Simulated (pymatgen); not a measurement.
# Ti₆O seen with X-rays and with neutrons

Ti₆O in the trigonal space group P3̄1m, a = 5.130 Å and c = 4.740 Å. The two patterns below are simulations from the same structure, for Cu Kα radiation (1.5418 Å) and neutrons of 1.594 Å (without magnetic scattering). The axis d doesn’t depend on the wavelength, so lines of the same planes stand at the same place.

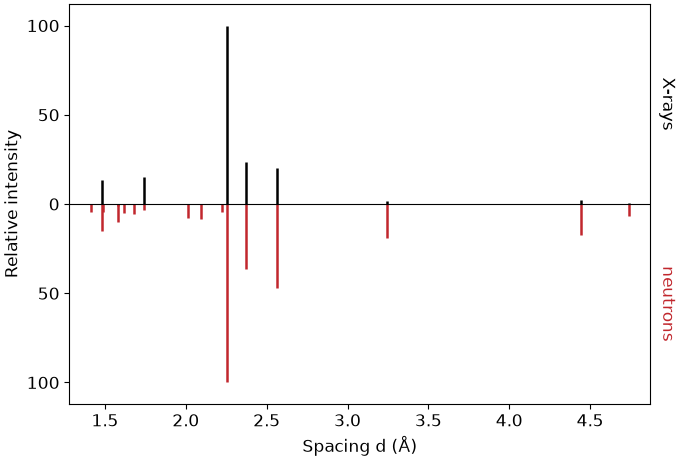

(21̄1), at d = 2.256 Å, is the strongest line with both in the range shown. (110) goes from 20 % with X-rays to 47 % with neutrons. X-rays scatter from electrons, so Ti with 22 of them outweighs O with 8, and the atoms' scattering falls off towards small d. Neutrons scatter from nuclei, without such a fall-off, and with scattering lengths that have nothing to do with the number of electrons: −3.4 fm for Ti and 5.8 fm for O. The negative sign of Ti means a phase opposite to that of the other nuclei. The X-ray pattern was computed with B factors of 1.7 to 2.0 Å², the neutron pattern with the atoms at rest. Both patterns are scaled to their strongest line in the range shown; lines under about 0.5 % are missing.

Measured cost of the runs behind these results (pymatgen, Ti6O), all on 1 thread of Arm Neoverse V1, shared host:

| run | wall time |
| --- | --- |
| X-ray powder pattern | 1.5 s |
| neutron powder pattern | 1.5 s |
